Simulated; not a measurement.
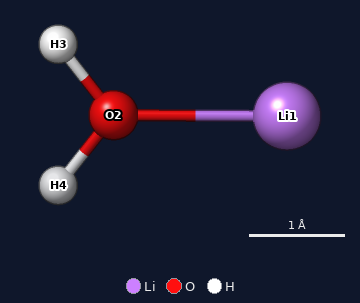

The structure (ball-and-stick view, seen at a tilt; atoms are numbered from 1 in the order of the input). Sticks mark near contacts.

## Single-point calculation, with input and output: LiH$_{2}$O (charge +1)

- system: LiH$_{2}$O, charge +1
- method: RKS PBE-D4/def2-TZVPP

The geometry comes from this level: PBE0-D4/def2-TZVP.

### The input
```yaml
crystal:
  periodic: [false, false, false]
  atoms:
    - {symbol: Li, position_ang: [0.346028, 0.785487, -1.317061]}
    - {symbol: O, position_ang: [0.117246, -0.200448, 0.203031]}
    - {symbol: H, position_ang: [0.316110, 0.069320, 1.107406]}
    - {symbol: H, position_ang: [-0.227441, -1.098891, 0.267900]}
basis:
  gaussian: {orbitals: def2-TZVPP}
total_charge: 1
hamiltonian: {xc: pbe, dispersion: d4}
```

Machine: 2 threads of Arm Neoverse V1, 23 GiB of memory available, shared host.

Run as:
```bash
dft run in.yaml --threads 2 --pin off --events-out ev --progress --plain --max-ram 4352MiB
```

### Output
```
Functional definition: PBE
  name "PBE"
  cite "Perdew, Burke & Ernzerhof, Phys. Rev. Lett. 77, 3865 (1996) doi:10.1103/PhysRevLett.77.3865"
  parent pbe
  parameter kappa = 0.804
  parameter beta = 0.06672455060314922
  exchange = pbe_x(kappa = kappa, mu = beta*pi^2/3)
  correlation = pbe_c(beta = beta)
414 factors; their error is unknown
mean field evaluation 1: about -2254.9236 eV, gradient 1.2e2 eV
mean field evaluation 2: about -2152.0552 eV, gradient 1.9e2 eV
mean field evaluation 4: about -2277.3518 eV, gradient 7.2e0 eV
mean field evaluation 8: about -2277.4315 eV, gradient 1.8e-1 eV
mean field -2277.43150473 eV, -83.6940641002 hartree, gradient 6.9e-5 eV, S^2 0.000000; 0 other end points of the search recorded, 0 dependent functions left out
reference -2277.43154388 eV, -83.6940655389 hartree; 6, 6 occupied and 72, 72 virtual orbitals, 414 factors
Total energy: -2277.44594576 eV, -83.6945947985 hartree
```

### Key numbers

```tsv
quantity	value
outcome	converged
total energy	−2277.4459 eV
mean-field energy	−2277.4315 eV
dispersion energy	−0.0144 eV
SCF solution under orbital rotations	stable
peak memory	0.08 GiB
```

Cost: the PBE-D4/def2-TZVPP run behind this (4 atoms in its input) took 0.45 s on 2 threads of Arm Neoverse V1. The machine was shared with other jobs. The program was a development build.
